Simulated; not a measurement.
**CoC$_{2}$S$_{2}$N$_{2}$: single-point calculation**

CoC$_{2}$S$_{2}$N$_{2}$ (slab, 7 atoms in the cell), computed with DFT PBE, scalar-relativistic, plane waves, PAW; levels and slopes on a dense k mesh at the converged density, spin-polarised.

The structure derives from an entry of the Crystallography Open Database. Figures and captions count atoms from 1; the log counts them from 0 in places.

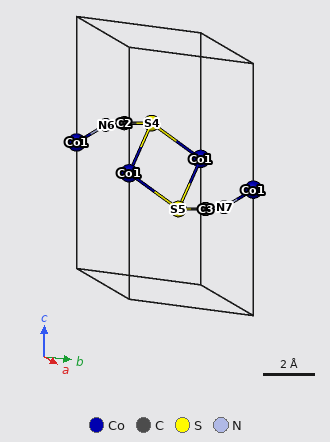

Fig. 1: The structure (ball-and-stick view of the cell of the calculation, with the vacuum cut short, seen slightly off an axis; atoms are numbered from 1 in the order of the input).

**Summary**

| quantity | value |
| --- | --- |
| outcome | converged |
| electrons treated | 47 |
| free energy | −8198.1214 eV |
| Fermi energy | −2.062 eV |
| band gap | 0.13 eV |
| net moment of the cell | 3.00 μB |
| integrated absolute moment | 3.10 μB |
| largest force (length of the vector) | 3.941 eV/Å |
| hardware | 2 threads of AMD EPYC (Zen 5), 16 GiB of memory available, shared host |
| wall time | 67 s (CPU time 2.2 min) |
| peak memory | 2.2 GiB |

**Input file**
```yaml
crystal:
  lattice:
    - [5.29795, -1.86252, 0.0]
    - [5.29795, 1.86252, 0.0]
    - [0.0, 0.0, 16.17982958]
  atoms:
    - { symbol: Co, position: [0.0, 0.0, 0.5], spin: 3.0 }
    - { symbol: C, position: [0.27034176, 0.27034176, 0.58014156] }
    - { symbol: C, position: [0.72965824, 0.72965824, 0.41985844] }
    - { symbol: S, position: [0.42411525, 0.42411525, 0.59826524] }
    - { symbol: S, position: [0.57588475, 0.57588475, 0.40173476] }
    - { symbol: "N", position: [0.1655563, 0.1655563, 0.56339622] }
    - { symbol: "N", position: [0.8344437, 0.8344437, 0.43660378] }
basis:
  ecutwfc: 420
kpoints:
  mp_grid: { grid: [18, 18, 1] }
hamiltonian:
  xc: pbe
scf:
  occupations: { method: gaussian, width: 0.05 }
output:
  forces: true
  eigenvalues: true
  eigenstates:
    nscf_kmesh: { grid: [30, 30, 1] }
    top_band: c6
    de_dk: true
    localisation: true
  populations: true
checkpoint:
  write: ck
  compress: false
  write_wavefunctions: false
  write_every: 100000
magnetization:
  spin_polarized: true
```

Run as:
```bash
dft run input.yaml --threads 2 --pin off --max-ram 5120MiB --backend cpu --events-out ev --progress --plain --runs-dir out
```

**What the program printed**
```
Engine: dft, x86_64-unknown-linux-gnu
Pseudopotentials: kind: paw
Pseudopotential: Co, paw, valence charge 17, recommended cutoff 420 eV (normal), Co.paw
Pseudopotential: C, paw, valence charge 4, recommended cutoff 420 eV (normal), C.paw
Pseudopotential: S, paw, valence charge 6, recommended cutoff 420 eV (normal), S.paw
Pseudopotential: N, paw, valence charge 5, recommended cutoff 420 eV (normal), N.paw
Functional definition: PBE
  parameter kappa = 0.804
  parameter beta = 0.06672455060314922
  exchange = pbe_x(kappa = kappa, mu = beta*pi^2/3)
  correlation = pbe_c(beta = beta)
Crystal: 7 atoms, lattice volume = 319.310 Å³
Basis set: ecut = 420 eV, 6249 PW (Γ), exchange–correlation on 80×80×240 points (8 copies of the dense FFT grid, shifted against one another)
Bands: 32, of which v1, the nominal top of the filled ones, is band 24 counted from 1 (23 counted from 0)
Symmetry: 4 space group operations
Space group: C2/m (ITA 12), of the structure as read, at distance tolerance 6.8e-5 Å
Magnetic group: BNS 12.58 (UNI 65), of the structure as read, at distance tolerance 6.8e-5 Å
k-points: 91 of 324
Non-local potential: Co, projectors of the file, l = 0: 3, l = 1: 2, l = 2: 3, l = 3: 1
Non-local potential: C, projectors of the file, l = 0: 2, l = 1: 2, l = 2: 1
Non-local potential: S, projectors of the file, l = 0: 2, l = 1: 2, l = 2: 2
Non-local potential: N, projectors of the file, l = 0: 2, l = 1: 2, l = 2: 1
PAW form: soft (Blöchl's): semilocal exchange-correlation on the pseudo side does not see the compensation charge
PAW one-centre angular grid: Co, 590 points (default); XC on 64 Gauss nodes
PAW one-centre angular grid: C, 110 points (default); XC on 64 Gauss nodes
PAW one-centre angular grid: S, 110 points (default); XC on 64 Gauss nodes
PAW one-centre angular grid: N, 110 points (default); XC on 64 Gauss nodes
Initial density: superposition of atomic densities (neutral atoms: chi_scale 0, normalization atom)
Starting moments: Σ|m| = 3 μB on 1 of 7 sites
Initial wavefunctions: pseudopotential atomic-orbital guess
Functional: x = pbe(κ = 0.804, μ = 0.2195149727645171), c = pbe(β = 0.06672455060314922)
SCF iter   1: F=—  HF=-8201.843715 eV  |F-HF|=—  |Δ(HF+E_count)|=         —  Δρ=3.31e-2 (↑3.31e-2 ↓3.29e-2)  dr2=1.46e1  dr2_m=1.16e-1  M=3.000 μB ∫|m|=3.056 μB  β_m=0.30  ethr=3.10e-3  ⟨swp⟩=8.3  Hψ=30098  notcnv=0
Mixer restart at iter 1: flushing history
preconditioner: auto → LDOS  [metal: Δε(μ)=0.005 eV  Ē_g=9.552 eV  σ=0.050 eV  W_gap=0.06  n_scr=48 (ndim 8)  ℏωp=12.3 eV  f_vac=0.613  D(μ)=4.31/eV (n_scr^D=18)]
spin=Collinear: LDOS preconditioning applied to the charge; magnetization (m = ρ↑ − ρ↓) channel mixes plain (no charge-response kernel on spin).
SCF iter   2: F=—  HF=-8198.648778 eV  |F-HF|=—  |Δ(HF+E_count)|=    3.19e0  Δρ=1.81e-2 (↑1.79e-2 ↓1.81e-2)  dr2=2.86e0  dr2_m=8.30e-2  M=3.000 μB ∫|m|=3.060 μB  β_m=0.36  ethr=3.10e-3  ⟨swp⟩=3.0  Hψ=13016  notcnv=0  defer=341
SCF iter   3: F=—  HF=-8198.151285 eV  |F-HF|=—  |Δ(HF+E_count)|=   4.97e-1  Δρ=1.06e-2 (↑1.06e-2 ↓9.03e-3)  dr2=6.88e-1  dr2_m=5.61e-2  M=3.000 μB ∫|m|=3.069 μB  β_m=0.46  ethr=3.10e-3  ⟨swp⟩=2.1  Hψ=11989  notcnv=0  defer=410
SCF iter   4: F=—  HF=-8198.057252 eV  |F-HF|=—  |Δ(HF+E_count)|=   9.40e-2  Δρ=4.33e-3 (↑4.33e-3 ↓4.15e-3)  dr2=4.03e-2  dr2_m=3.60e-2  M=2.995 μB ∫|m|=3.077 μB  β_m=0.64  ethr=1.46e-3  ⟨swp⟩=2.1  Hψ=10534  notcnv=0  defer=410
SCF iter   5: F=—  HF=-8198.092805 eV  |F-HF|=—  |Δ(HF+E_count)|=         —  Δρ=2.55e-3 (↑1.62e-3 ↓2.55e-3)  dr2=8.60e-3  dr2_m=8.34e-3  M=2.989 μB ∫|m|=3.090 μB  β_m=0.64  ethr=8.58e-5  ⟨swp⟩=2.2  Hψ=10993  notcnv=0  defer=417
SCF iter   6: F=—  HF=-8198.103083 eV  |F-HF|=—  |Δ(HF+E_count)|=   1.03e-2  Δρ=1.90e-3 (↑2.82e-4 ↓1.90e-3)  dr2=2.37e-3  dr2_m=2.94e-3  M=2.996 μB ∫|m|=3.105 μB  β_m=0.82  ethr=1.83e-5  ⟨swp⟩=2.0  Hψ=10172  notcnv=0  defer=417
SCF iter   7: F=—  HF=-8198.112075 eV  |F-HF|=—  |Δ(HF+E_count)|=   8.99e-3  Δρ=1.50e-3 (↑2.11e-4 ↓1.50e-3)  dr2=1.81e-3  dr2_m=1.83e-3  M=3.000 μB ∫|m|=3.113 μB  β_m=0.91  ethr=5.04e-6  ⟨swp⟩=2.0  Hψ=10648  notcnv=0  defer=417
SCF iter   8: F=—  HF=-8198.117466 eV  |F-HF|=—  |Δ(HF+E_count)|=   5.39e-3  Δρ=9.54e-4 (↑2.49e-4 ↓9.54e-4)  dr2=1.68e-3  dr2_m=7.62e-4  M=3.000 μB ∫|m|=3.112 μB  β_m=0.96  ethr=3.84e-6  ⟨swp⟩=2.0  Hψ=10445  notcnv=0  defer=417
SCF iter   9: F=—  HF=-8198.120027 eV  |F-HF|=—  |Δ(HF+E_count)|=   2.56e-3  Δρ=8.07e-4 (↑2.95e-4 ↓8.07e-4)  dr2=1.73e-3  dr2_m=5.02e-4  M=3.000 μB ∫|m|=3.107 μB  β_m=0.98  ethr=3.57e-6  ⟨swp⟩=2.0  Hψ=10886  notcnv=0  defer=413
SCF iter  10: F=—  HF=-8198.120172 eV  |F-HF|=—  |Δ(HF+E_count)|=   1.46e-4  Δρ=6.09e-4 (↑1.66e-4 ↓6.09e-4)  dr2=5.09e-4  dr2_m=2.81e-4  M=3.000 μB ∫|m|=3.105 μB  β_m=0.77  ethr=3.57e-6  ⟨swp⟩=2.0  Hψ=10836  notcnv=0  defer=409
SCF iter  11: F=—  HF=-8198.121356 eV  |F-HF|=—  |Δ(HF+E_count)|=   1.18e-3  Δρ=3.62e-4 (↑2.55e-4 ↓3.62e-4)  dr2=1.14e-3  dr2_m=6.44e-5  M=3.000 μB ∫|m|=3.101 μB  β_m=0.71  ethr=1.08e-6  ⟨swp⟩=2.0  Hψ=10214  notcnv=0  defer=408
SCF iter  12: F=—  HF=-8198.121381 eV  |F-HF|=—  |Δ(HF+E_count)|=   2.54e-5  Δρ=1.41e-4 (↑3.45e-5 ↓1.41e-4)  dr2=2.22e-5  dr2_m=1.68e-5  M=3.000 μB ∫|m|=3.098 μB  β_m=0.75  ethr=1.08e-6  ⟨swp⟩=2.0  Hψ=10197  notcnv=0  defer=408
SCF iter  13: F=—  HF=-8198.121398 eV  |F-HF|=—  |Δ(HF+E_count)|=   1.73e-5  Δρ=4.66e-5 (↑2.07e-5 ↓4.66e-5)  dr2=1.61e-6  dr2_m=2.18e-6  M=3.000 μB ∫|m|=3.098 μB  β_m=0.88  ethr=4.73e-8  ⟨swp⟩=2.0  Hψ=10391  notcnv=0  defer=406
SCF iter  14: F=—  HF=-8198.121401 eV  |F-HF|=—  |Δ(HF+E_count)|=   2.68e-6  Δρ=4.87e-5 (↑1.18e-5 ↓4.87e-5)  dr2=2.58e-6  dr2_m=1.69e-6  M=3.000 μB ∫|m|=3.098 μB  β_m=0.88  ethr=3.43e-9  ⟨swp⟩=3.2  Hψ=12906  notcnv=0  defer=406
SCF iter  15: F=—  HF=-8198.121405 eV  |F-HF|=—  |Δ(HF+E_count)|=   3.91e-6  Δρ=1.08e-5 (↑6.07e-6 ↓1.08e-5)  dr2=9.67e-7  dr2_m=3.17e-8  M=3.000 μB ∫|m|=3.099 μB  β_m=0.71  ethr=3.43e-9  ⟨swp⟩=2.0  Hψ=10112  notcnv=0  defer=406
SCF iter  16: F=—  HF=-8198.121405 eV  |F-HF|=—  |Δ(HF+E_count)|=   1.89e-7  Δρ=3.73e-6 (↑1.57e-6 ↓3.73e-6)  dr2=1.51e-8  dr2_m=1.37e-8  M=3.000 μB ∫|m|=3.099 μB  β_m=0.78  ethr=2.06e-9  ⟨swp⟩=2.5  Hψ=9456  notcnv=0  defer=406
SCF iter  17: F=—  HF=-8198.121405 eV  |F-HF|=—  |Δ(HF+E_count)|=   2.15e-8  Δρ=9.54e-7 (↑6.14e-7 ↓9.54e-7)  dr2=1.43e-9  dr2_m=1.05e-9  M=3.000 μB ∫|m|=3.099 μB  β_m=0.84  ethr=3.21e-11  ⟨swp⟩=2.0  Hψ=10112  notcnv=0  defer=406
SCF iter  18: F=—  HF=-8198.121405 eV  |F-HF|=—  |Δ(HF+E_count)|=   1.19e-9  Δρ=4.65e-7 (↑3.85e-7 ↓4.65e-7)  dr2=1.00e-9  dr2_m=1.03e-10  M=3.000 μB ∫|m|=3.099 μB  β_m=0.74  ethr=3.04e-12  ⟨swp⟩=2.0  Hψ=10112  notcnv=0  defer=406
SCF iter  19: F=—  HF=-8198.121405 eV  |F-HF|=—  |Δ(HF+E_count)|=   7.32e-9  Δρ=9.17e-8 (↑9.17e-8 ↓8.52e-8)  dr2=2.34e-11  dr2_m=1.72e-11  M=3.000 μB ∫|m|=3.099 μB  β_m=0.78  ethr=2.13e-12  ⟨swp⟩=2.0  Hψ=10101  notcnv=0  defer=406
SCF iter  20: F=—  HF=-8198.121405 eV  |F-HF|=—  |Δ(HF+E_count)|=  1.24e-10  Δρ=4.01e-8 (↑3.37e-8 ↓4.01e-8)  dr2=8.13e-12  dr2_m=2.47e-12  M=3.000 μB ∫|m|=3.099 μB  β_m=0.75  ethr=1.00e-12  ⟨swp⟩=1.1  Hψ=5904  notcnv=0  defer=406
SCF iter  21: F=-8198.121405 eV  HF=-8198.121405 eV  |F-HF|=9.09e-12  |Δ(HF+E_count)|=    0.00e0  Δρ=2.07e-8 (↑2.07e-8 ↓2.04e-8)  dr2=1.37e-12  dr2_m=7.80e-13  M=3.000 μB ∫|m|=3.099 μB  ethr=1.00e-12  ⟨swp⟩=13.7  Hψ=32608  notcnv=0
SCF 1 converged in 21 iterations: F = -8198.121405 eV  dr2 = 1.37e-12
  greatest PAW one-centre occupation: 1.003 electrons in one spin orbital (limit 2), on the Co atom at site 0 (counted from 0), in its partial waves of l = 1
```

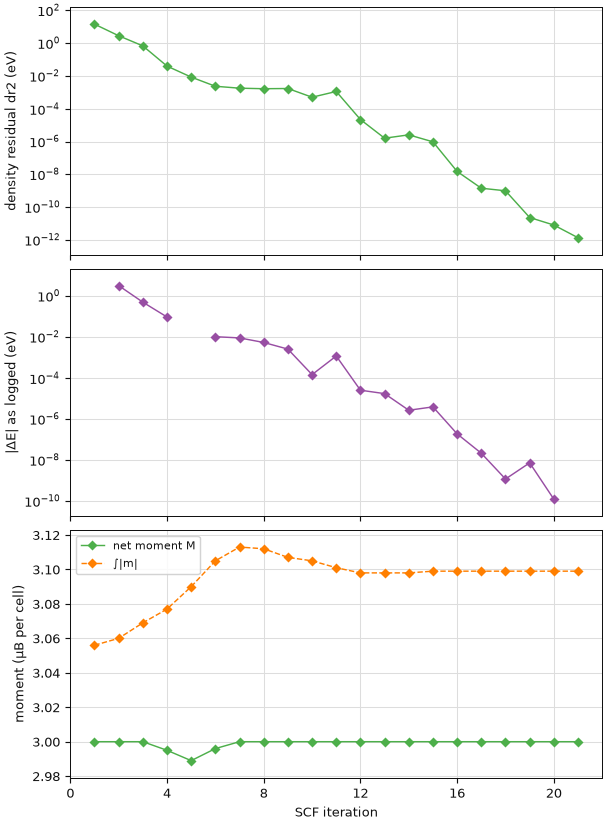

Fig. 2: Convergence of the self-consistent field: density residual dr2, size of the energy change and magnetic moment against the SCF iteration. The residual comes down, with one marked jump up, by a factor of about 2, at step 11. The net moment stays at 3.0 μB per cell.

```
NSCF: frozen V_eff on 241 k-points
SCF converged after 21 iterations
Magnetization: 3.0000 μB (25.0000 up, 22.0000 down)
Absolute magnetization: 3.0989 μB (∫|ρ↑−ρ↓|, with the PAW one-centre terms)
Spin contamination: 0.0142 ħ² per cell (⟨S²⟩ above its minimum at these occupations)
Per-site moments (μB) at R_I (Å): [(2.309791829234329, 0.8382405394544827), (-0.0023276168605404312, 0.4714361596046404), (-0.002327616860540376, 0.47143615960464025), (0.06219716257949834, 0.6829124485285536), (0.062197162579498456, 0.6829124485285539), (0.03736986281985135, 0.4714361596046404), (0.03736986281985131, 0.47143615960464025)]
Free energy (F): -8198.121405 eV
Harris-Foulkes:  -8198.121405 eV  (|F-HF|=9.09e-12)
Internal energy: -8198.121256 eV  (E = F + TS)
E sigma→0 (E₀):  -8198.121330 eV
Entropy (-TS):   -0.000149 eV (-0.021 meV/atom)
Fermi energy:    -2.062290 eV
--- Per-component energies (eV) ---
  E_band       = -887.892986
  E_kinetic    = 1091.005175
  E_local      = -20942.725817  (includes V_loc(G=0)·N_el)
  E_nonlocal   = 671.541200
  E_hartree    = 9741.681613
  E_xc         = -559.052028
  E_vxc        = -637.234751  (∫ρ·V_xc dr)
  E_paw        = -3172.522080  (= ΣΔE_a)
  E_vpaw       = -553.842231  (= ΣTr[D̂ρ^β])
  E_aug_tail   = 0.000312  (compensation charges beyond the density's cutoff)
  E_ewald      = 4971.950369
  E_smearing   = -0.000149  (= −TS)
  E_closure    = -0.000000  (closes the sum)
  Σ components = -8198.121405   (vs F -8198.121405, Δ=0.00e0)
--- Forces (eV/Å), atoms counted from 1 ---
  atom   1  Co     0.00000000     0.00000000     0.00000000
  atom   2  C      3.43391152    -0.00000000     0.73833410
  atom   3  C     -3.43391152     0.00000000    -0.73833410
  atom   4  S      0.07468153     0.00000000    -0.12994978
  atom   5  S     -0.07468153    -0.00000000     0.12994978
  atom   6  N     -3.80348566    -0.00000000    -1.03266968
  atom   7  N      3.80348566     0.00000000     1.03266968
  max |Σ_I F_I| component: 0.00e0 eV/Å
--- Band table (eV; the first three rows and the last of 182) ---
  k-point 0 ↑: bands = ["-98.6058", "-62.3828", "-61.8173", "-61.3981", "-20.6907", "-20.3433", "-16.4647", "-16.4645", "-10.4356", "-9.7174", "-8.2559", "-7.5922", "-7.0221", "-6.9961", "-6.3675", "-6.1804", "-5.6025", "-5.3770", "-4.8080", "-3.9548", "-3.9394", "-3.9162", "-3.8736", "-2.2482", "-2.2125", "1.6007", "1.8965", "2.2523", "2.5808", "3.1837", "3.3087", "3.3320"]
  k-point 1 ↑: bands = ["-98.6058", "-62.3828", "-61.8173", "-61.3981", "-20.6859", "-20.3437", "-16.4742", "-16.4483", "-10.4192", "-9.7051", "-8.2505", "-7.5923", "-7.0662", "-7.0156", "-6.3469", "-6.2130", "-5.5851", "-5.3714", "-4.8202", "-4.1399", "-4.0002", "-3.8841", "-3.7125", "-2.2657", "-2.2428", "1.6194", "1.9283", "2.2841", "2.5973", "3.1391", "3.3462", "3.3667"]
  k-point 2 ↑: bands = ["-98.6058", "-62.3828", "-61.8174", "-61.3981", "-20.6720", "-20.3452", "-16.4761", "-16.4269", "-10.3711", "-9.6691", "-8.2367", "-7.5939", "-7.1758", "-7.0720", "-6.3167", "-6.2898", "-5.5403", "-5.3566", "-4.8645", "-4.3710", "-4.0864", "-3.8479", "-3.5624", "-2.4010", "-2.2374", "1.6674", "2.0050", "2.3714", "2.6389", "3.0333", "3.4024", "3.4378"]
  k-point 90 ↓: bands = ["-95.6737", "-59.1742", "-59.0281", "-58.8036", "-20.5625", "-20.2612", "-16.5900", "-16.2747", "-9.0755", "-8.8674", "-8.5855", "-8.1738", "-7.2612", "-6.8766", "-6.3510", "-6.3251", "-4.9938", "-3.9246", "-3.1979", "-2.7790", "-2.7586", "-2.7147", "-1.7956", "-0.6016", "-0.4271", "2.2237", "2.2864", "2.6140", "2.8902", "3.0660", "3.0882", "4.1578"]
--- Löwdin populations: 7 sites ---
  site symbol       q [e]    m [muB]
     0     Co     16.0081     2.4055
     1      C      3.9224    -0.0164
     2      C      3.9224    -0.0164
     3      S      6.0445     0.2020
     4      S      6.0445     0.2020
     5      N      5.2997     0.1112
     6      N      5.2997     0.1112
  spilling = 0.009763 (of n_electrons = 47.000000)
```

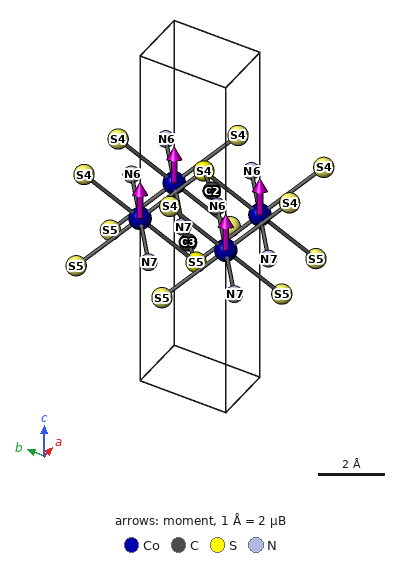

Fig. 3: Magnetic moments of the sites as pink arrows (ball-and-stick view of the cell of the calculation, with the vacuum cut short, seen slightly off an axis; neighbours outside the cell are drawn fainter; atoms are numbered from 1 in the order of the input); small moments hardly show. The run is collinear, so the axis drawn is arbitrary. Site moments: Co1 (2.31 μB); S4, S5 (0.06 μB). They are counted near the atoms and needn't add up to the moment of the cell.

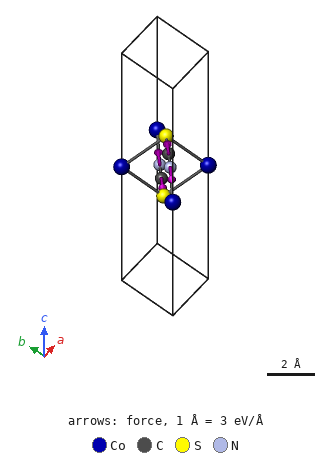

Fig. 4: Forces on the atoms as pink arrows (ball-and-stick view of the cell of the calculation, with the vacuum cut short, seen slightly off an axis); the smallest are left out. The largest act on N6, N7 (3.94 eV/Å); C2, C3 (3.51 eV/Å). Atoms are counted from 1 in the order of the input and aren't labelled in the picture. The geometry is not a stationary point of this energy.
